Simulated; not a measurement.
MoSe2: band-structure calculation

The run: band-structure calculation of MoSe2 (slab, 3 atoms in the cell). Method and program: DFT PBE+D3(BJ), scalar-relativistic, plane waves, PAW, no spin polarisation.

The structure derives from an entry of the Crystallography Open Database. It belongs to a series of runs on one base structure; here: field of +0.10 V/A along the normal, atoms held. Figures and captions count atoms from 1; the log counts them from 0 in places.

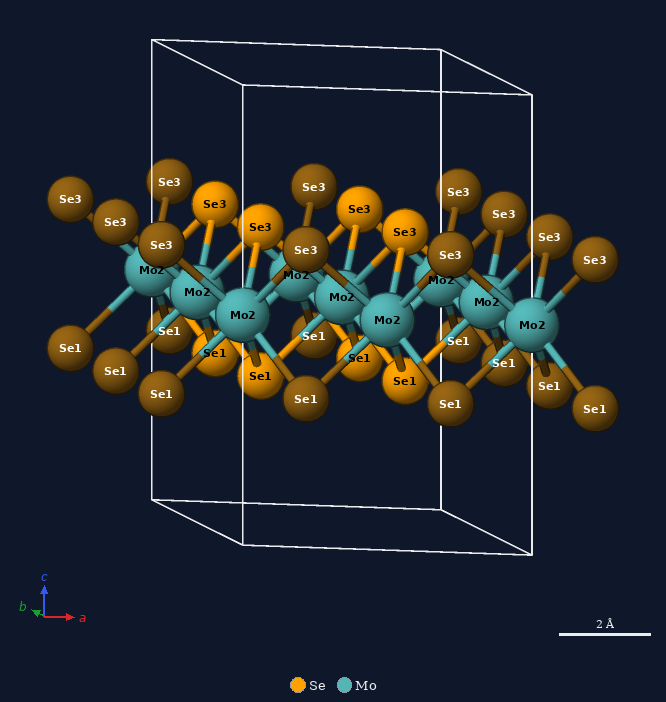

Fig. 1: The structure as given in the input (ball-and-stick view of the 2 × 2 repeat of the cell, with the vacuum cut short, seen slightly off an axis; neighbours outside the cell are drawn fainter; atoms are numbered from 1 in the order of the input). An atom can appear more than once, as a periodic image.

Input:
```yaml
crystal:
  lattice:
    - [3.2822130499, 0.0, 0.0]
    - [-1.641106525, 2.8424798818, 0.0]
    - [0.0, 0.0, 32.6831869131]
  atoms:
    - { symbol: Se, position: [0.3333333333, 0.6666666667, 0.4487373072] }
    - { symbol: Mo, position: [0.0, 0.0, 0.4999882146] }
    - { symbol: Se, position: [0.3333333333, 0.6666666667, 0.5512411454] }
  periodic: [true, true, false]
basis:
  ecutwfc: 420
kpoints:
  mp_grid: { grid: [12, 12, 1] }
  band_path:
    path:
      - [0, 0, 0]
      - [0.5, 0, 0]
      - [0.3333333333333, 0.3333333333333, 0]
      - [0, 0, 0]
    npoints: 8
hamiltonian:
  xc: pbe
  dispersion: d3bj
scf:
  occupations: { method: gaussian, width: 0.02 }
output:
  forces: true
  stress: true
  eigenvalues: true
  write_density: true
  write_potential: true
  elf: true
  volumetric_format: npy
efield:
  axis: 3
  amplitude: 0.1
```

Hardware: 4 threads of AMD EPYC (Zen 5), 32 GiB of memory available, shared host.

Launch command:
```bash
dft run input.yaml --threads 4 --pin off --max-ram 10240MiB --backend cpu --events-out ev --progress --plain --runs-dir out
```

The program's output:
```
Engine: dft, x86_64-unknown-linux-gnu
Pseudopotentials: kind: paw
Pseudopotential: Se, paw, valence charge 16, recommended cutoff 420 eV (normal), Se.paw
Pseudopotential: Mo, paw, valence charge 14, recommended cutoff 420 eV (normal), Mo.paw
Functional definition: PBE
  parameter kappa = 0.804
  parameter beta = 0.06672455060314922
  exchange = pbe_x(kappa = kappa, mu = beta*pi^2/3)
  correlation = pbe_c(beta = beta)
Crystal: 3 atoms, lattice volume = 304.922 Å³
Basis set: ecut = 420 eV, 6073 PW (Γ), exchange–correlation on 48×48×450 points (8 copies of the dense FFT grid, shifted against one another)
Bands: 28, of which v1, the nominal top of the filled ones, is band 23 counted from 1 (22 counted from 0)
Symmetry: 6 space group operations
k-points: 19 of 144 (time reversal used)
Non-local potential: Se, projectors of the file, l = 0: 2, l = 1: 2, l = 2: 3, l = 3: 1
Non-local potential: Mo, projectors of the file, l = 0: 3, l = 1: 2, l = 2: 2, l = 3: 1
PAW form: soft (Blöchl's): semilocal exchange-correlation on the pseudo side does not see the compensation charge
PAW one-centre angular grid: Se, 590 points (default); XC on 64 Gauss nodes
PAW one-centre angular grid: Mo, 590 points (default); XC on 64 Gauss nodes
Initial density: superposition of atomic densities (neutral atoms: chi_scale 0, normalization atom, screened)
Initial wavefunctions: pseudopotential atomic-orbital guess
Functional: x = pbe(κ = 0.804, μ = 0.2195149727645171), c = pbe(β = 0.06672455060314922)
SCF iter   1: F=—  HF=-15898.253839 eV  |F-HF|=—  |Δ(HF+E_count)|=         —  Δρ=3.12e-2  dr2=4.33e0  ethr=3.10e-3  p=0.030 e·Å  V_vac-E_F(+/−)=5.58/4.40 eV  ⟨swp⟩=16.5  Hψ=3921  notcnv=0
efield: sawtooth ramp at fractional position 0.7806 (placed from the atoms, in the widest stretch of the axis that holds none; the zero of the levels goes with the place), width 0.4388; the density the first Hamiltonian is built on has a dipole p = 0.030 e·Å; `efield.dipole_correction` is off, so that where the cell repeats along the axis the dipole's images put a field D = 1.78e-2 V/Å through it; the planar-averaged density in the ramp window peaks in size at 1.1e-5 e/Å³
preconditioner: auto → Resta (q_TF=auto, 1.991 Å⁻¹)  ε∞=2.0  [insulator: Δε(μ)=1.556 eV  Ē_g=9.000 eV  σ=0.020 eV  W_gap=1.00  n_scr=20 (ndim 8)  ℏωp=9.0 eV  f_vac=0.776  D(μ)=0.00/eV (n_scr^D=0)  ε∞_Penn≈2.0  vacuum switching on, ρ_ref=5.9e-3 e/Å³]
SCF iter   2: F=—  HF=-15898.092579 eV  |F-HF|=—  |Δ(HF+E_count)|=   1.61e-1  Δρ=2.59e-2  dr2=6.92e0  ethr=3.10e-3  p=0.028 e·Å  V_vac-E_F(+/−)=7.00/5.77 eV  ⟨swp⟩=4.1  Hψ=1506  notcnv=0  defer=19
SCF iter   3: F=—  HF=-15897.332438 eV  |F-HF|=—  |Δ(HF+E_count)|=   7.60e-1  Δρ=1.05e-2  dr2=4.02e-1  ethr=3.10e-3  p=0.029 e·Å  V_vac-E_F(+/−)=5.28/4.09 eV  ⟨swp⟩=3.3  Hψ=1034  notcnv=0  defer=19
SCF iter   4: F=—  HF=-15897.261316 eV  |F-HF|=—  |Δ(HF+E_count)|=   7.11e-2  Δρ=2.81e-3  dr2=1.46e-2  ethr=8.73e-4  p=0.028 e·Å  V_vac-E_F(+/−)=5.23/4.00 eV  ⟨swp⟩=3.0  Hψ=1015  notcnv=0  defer=19
SCF iter   5: F=—  HF=-15897.260678 eV  |F-HF|=—  |Δ(HF+E_count)|=   6.37e-4  Δρ=1.00e-3  dr2=2.33e-2  ethr=3.18e-5  p=0.037 e·Å  V_vac-E_F(+/−)=5.03/3.98 eV  ⟨swp⟩=3.9  Hψ=1100  notcnv=0  defer=19
SCF iter   6: F=—  HF=-15897.258894 eV  |F-HF|=—  |Δ(HF+E_count)|=   1.78e-3  Δρ=4.62e-4  dr2=1.29e-3  ethr=3.18e-5  p=0.028 e·Å  V_vac-E_F(+/−)=5.10/3.87 eV  ⟨swp⟩=2.7  Hψ=733  notcnv=0  defer=19
SCF iter   7: F=—  HF=-15897.258712 eV  |F-HF|=—  |Δ(HF+E_count)|=   1.82e-4  Δρ=8.58e-5  dr2=2.12e-5  ethr=2.81e-6  p=0.029 e·Å  V_vac-E_F(+/−)=5.08/3.87 eV  ⟨swp⟩=3.2  Hψ=882  notcnv=0  defer=19
SCF iter   8: F=—  HF=-15897.258573 eV  |F-HF|=—  |Δ(HF+E_count)|=   1.39e-4  Δρ=2.41e-5  dr2=2.16e-6  ethr=4.61e-8  p=0.029 e·Å  V_vac-E_F(+/−)=5.07/3.86 eV  ⟨swp⟩=3.3  Hψ=1091  notcnv=0  defer=19
SCF iter   9: F=—  HF=-15897.258573 eV  |F-HF|=—  |Δ(HF+E_count)|=   2.39e-7  Δρ=5.91e-6  dr2=1.85e-7  ethr=4.69e-9  p=0.029 e·Å  V_vac-E_F(+/−)=5.07/3.86 eV  ⟨swp⟩=4.3  Hψ=1301  notcnv=0  defer=19
SCF iter  10: F=-15897.258573 eV  HF=-15897.258573 eV  |F-HF|=1.69e-9  |Δ(HF+E_count)|=   1.29e-8  Δρ=1.19e-6  dr2=5.40e-9  ethr=2.17e-10  p=0.029 e·Å  V_vac-E_F(+/−)=5.07/3.86 eV  ⟨swp⟩=26.6  Hψ=5381  notcnv=0
SCF 1 converged in 10 iterations: F = -15897.258573 eV  dr2 = 5.40e-9
  greatest PAW one-centre occupation: 1.000 electrons in one spin orbital (limit 2), on the Se atom at site 0 (counted from 0), in its partial waves of l = 2
```

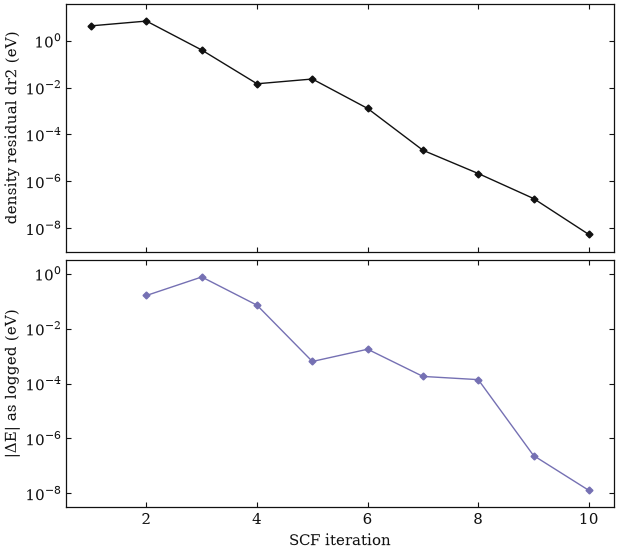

Fig. 2: Convergence of the self-consistent field: density residual dr2 and size of the energy change against the SCF iteration. The residual falls almost steadily, with no more than small rises.

```
NSCF: frozen V_eff on 25 k-points
efield: sawtooth ramp at fractional position 0.7806 (kept from the solve that this one continues, or follows in the run), width 0.4388; the density the first Hamiltonian is built on has a dipole p = 0.029 e·Å; `efield.dipole_correction` is off, so that where the cell repeats along the axis the dipole's images put a field D = 1.71e-2 V/Å through it; the planar-averaged density in the ramp window peaks in size at 1.1e-5 e/Å³
SCF converged after 10 iterations
Free energy (F): -15897.258573 eV
Harris-Foulkes:  -15897.258573 eV  (|F-HF|=1.69e-9)
Internal energy: -15897.258573 eV  (E = F + TS)
E sigma→0 (E₀):  -15897.258573 eV
Fermi energy:    -4.500263 eV
Dipole field:    D = 0.017133 V/Å  (p = 0.028872 e·Å, saw-weighted)
Work function:   not extracted (applied field tilts the vacuum); planar V_es + V_field profile in the machine report
Levels:          The Fermi level and band energies are counted from a zero that moves with the ramp; work functions are not
--- Per-component energies (eV) ---
  E_band       = -1610.640021
  E_kinetic    = 679.445170
  E_local      = -138238.722153  (includes V_loc(G=0)·N_el)
  E_nonlocal   = -1047.978816
  E_hartree    = 68564.804566
  E_xc         = -392.757883
  E_vxc        = -426.518550  (∫ρ·V_xc dr)
  E_paw        = -7024.141847  (= ΣΔE_a)
  E_vpaw       = 293.523169  (= ΣTr[D̂ρ^β])
  E_aug_tail   = -0.001142  (compensation charges beyond the density's cutoff)
  E_efield     = -0.002887  (sawtooth field / dipole correction)
  E_vefield    = -0.002933  (∫n·V_field dr)
  E_ewald      = 61563.138201
  E_disp       = -1.041781  (pairwise vdW)
  E_smearing   = -0.000000  (= −TS)
  E_closure    = 0.000000  (closes the sum)
  Σ components = -15897.258573   (vs F -15897.258573, Δ=0.00e0)
--- Forces (eV/Å), atoms counted from 1 ---
  atom   1  Se     0.00000000    -0.00000000     0.00472494
  atom   2  Mo    -0.00000000     0.00000000    -0.00913363
  atom   3  Se     0.00000000    -0.00000000     0.00442162
  max |Σ_I F_I| component: 1.29e-5 eV/Å
--- 2D stress c σ (N/m, compression-positive) ---
        0.004744       0.000000       0.000000
        0.000000       0.004744       0.000000
        0.000000       0.000000       0.000000
  P = ½ c Tr σ = 0.0047 N/m
--- Band table (eV; the first three rows and the last of 19) ---
  k-point 0: bands = ["-66.0921", "-52.6758", "-52.6758", "-52.6640", "-52.6640", "-52.6344", "-52.6344", "-52.6220", "-52.6220", "-52.6181", "-52.6054", "-40.2562", "-40.0561", "-40.0561", "-19.5675", "-18.5683", "-10.7577", "-7.3773", "-7.3773", "-7.2228", "-6.3808", "-6.3808", "-5.6409", "-2.3557", "-2.3557", "-2.1280", "-2.1280", "-0.7839"]
  k-point 1: bands = ["-66.0904", "-52.6758", "-52.6755", "-52.6640", "-52.6637", "-52.6344", "-52.6344", "-52.6221", "-52.6220", "-52.6179", "-52.6053", "-40.2522", "-40.0745", "-40.0603", "-19.4706", "-18.5145", "-10.6382", "-7.6279", "-7.4924", "-7.2795", "-6.5404", "-6.2659", "-5.6627", "-2.6382", "-2.5693", "-2.2766", "-2.2106", "-0.6034"]
  k-point 2: bands = ["-66.0859", "-52.6758", "-52.6747", "-52.6639", "-52.6628", "-52.6347", "-52.6345", "-52.6223", "-52.6221", "-52.6175", "-52.6049", "-40.2412", "-40.1248", "-40.0717", "-19.1930", "-18.3603", "-10.3197", "-8.2470", "-8.0260", "-7.0063", "-6.9190", "-6.3216", "-5.8025", "-3.2188", "-2.9160", "-2.6238", "-1.8896", "-0.2051"]
  k-point 18: bands = ["-66.0645", "-52.6733", "-52.6730", "-52.6615", "-52.6612", "-52.6358", "-52.6351", "-52.6234", "-52.6227", "-52.6157", "-52.6030", "-40.2604", "-40.2269", "-40.1885", "-17.4675", "-17.4001", "-10.3750", "-9.8600", "-9.3020", "-8.6874", "-8.2815", "-7.4662", "-5.2779", "-3.7226", "-2.7407", "-2.1536", "-0.8088", "1.3434"]
```

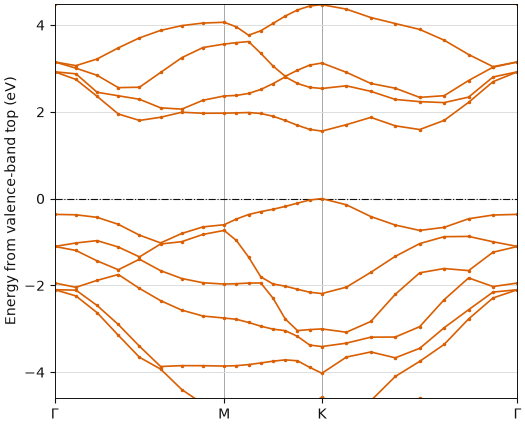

Fig. 3: Band structure along Γ–M–K–Γ, with energies from the valence-band top. There is a gap of 1.56 eV on this path, direct, at K.

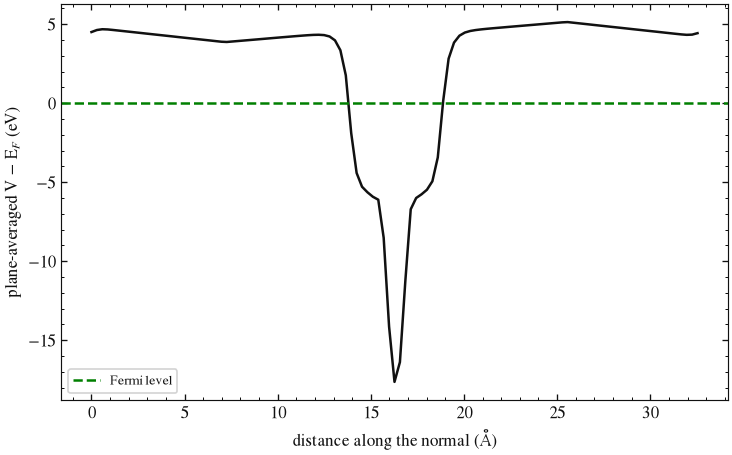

Fig. 4: Plane average of the electrostatic potential energy of an electron across the cell, from the Fermi level.

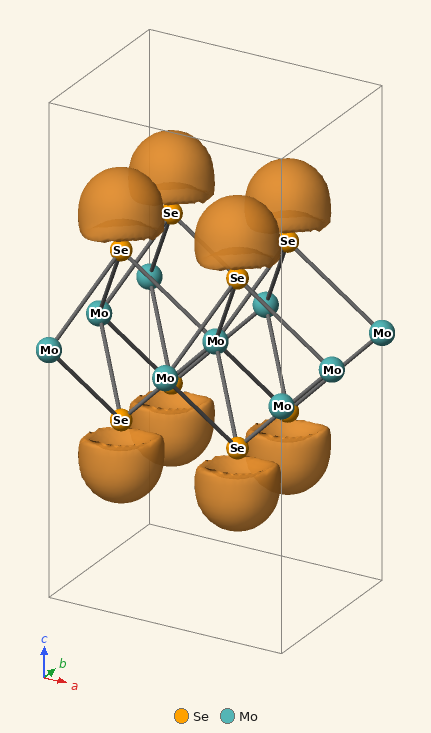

Fig. 5: Isosurface of the electron localisation function at 0.8 (orange), seen slightly off an axis. Core shells and regions of very low density are left out. Sticks mark near contacts. Along the contacts the grid gives the following. Mo–Se (2.53 Å): the ELF is about 0.50 at the midpoint. Core electrons are frozen (PAW), so the fields are smoothed inside the atomic spheres.

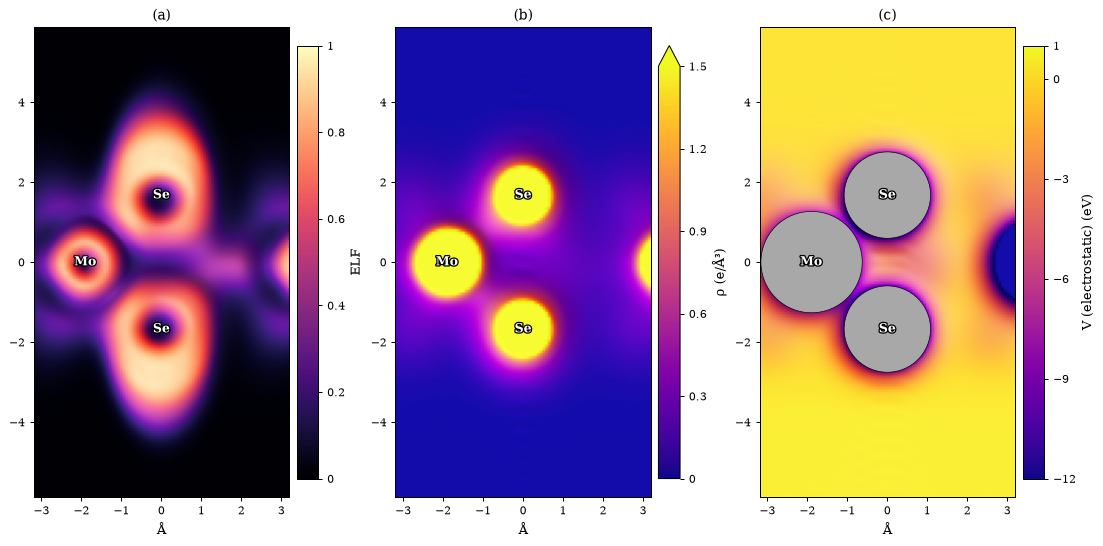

Fig. 6: (a) electron localisation function; (b) valence electron density; (c) electrostatic potential energy of an electron on the (110) plane of the calculation cell, a cut from vacuum to vacuum. Grey discs, where drawn, cover atomic cores. Atoms in the plane: Se and Mo. Mo–Se (2.53 Å): the density is about 0.53 e/Å³ at the midpoint; the ELF is about 0.50 at the midpoint. The density dies away to nearly zero in the vacuum. The strong features right at Mo lie inside the PAW spheres (semicore, d or f shells) and say nothing about bonding.

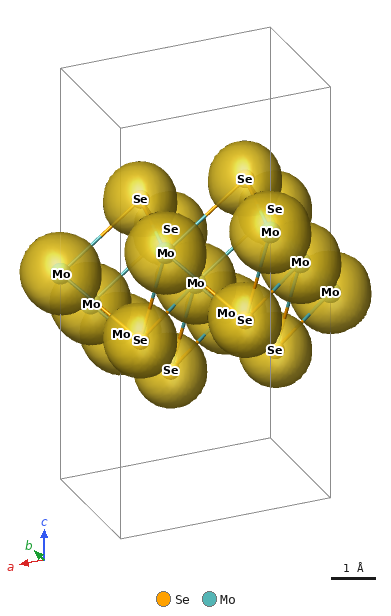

Fig. 7: Isosurface of the valence pseudo-density at 0.8 e/Å³ (yellow), seen at an oblique angle. Sticks mark near contacts. At this value the density breaks into separate islands; it holds about 75 % of the electrons treated as valence (semicore included). It is pinched off along the Mo–Se (2.53 Å) contacts. On the grid the lowest density along these lines, outside the cores, is 0.53 e/Å³ (Mo–Se, 2.53 Å).

Key numbers:

| quantity | value |
| --- | --- |
| outcome | converged |
| electrons treated | 46 |
| free energy | −15897.2586 eV |
| Fermi energy | −4.500 eV |
| gap on the k-point mesh | 1.56 eV |
| gap on the band path | 1.56 eV |
| largest force (length of the vector) | 0.009 eV/Å |
| wall time | 2.5 s (CPU time 9.3 s) |
| peak memory | 0.67 GiB |
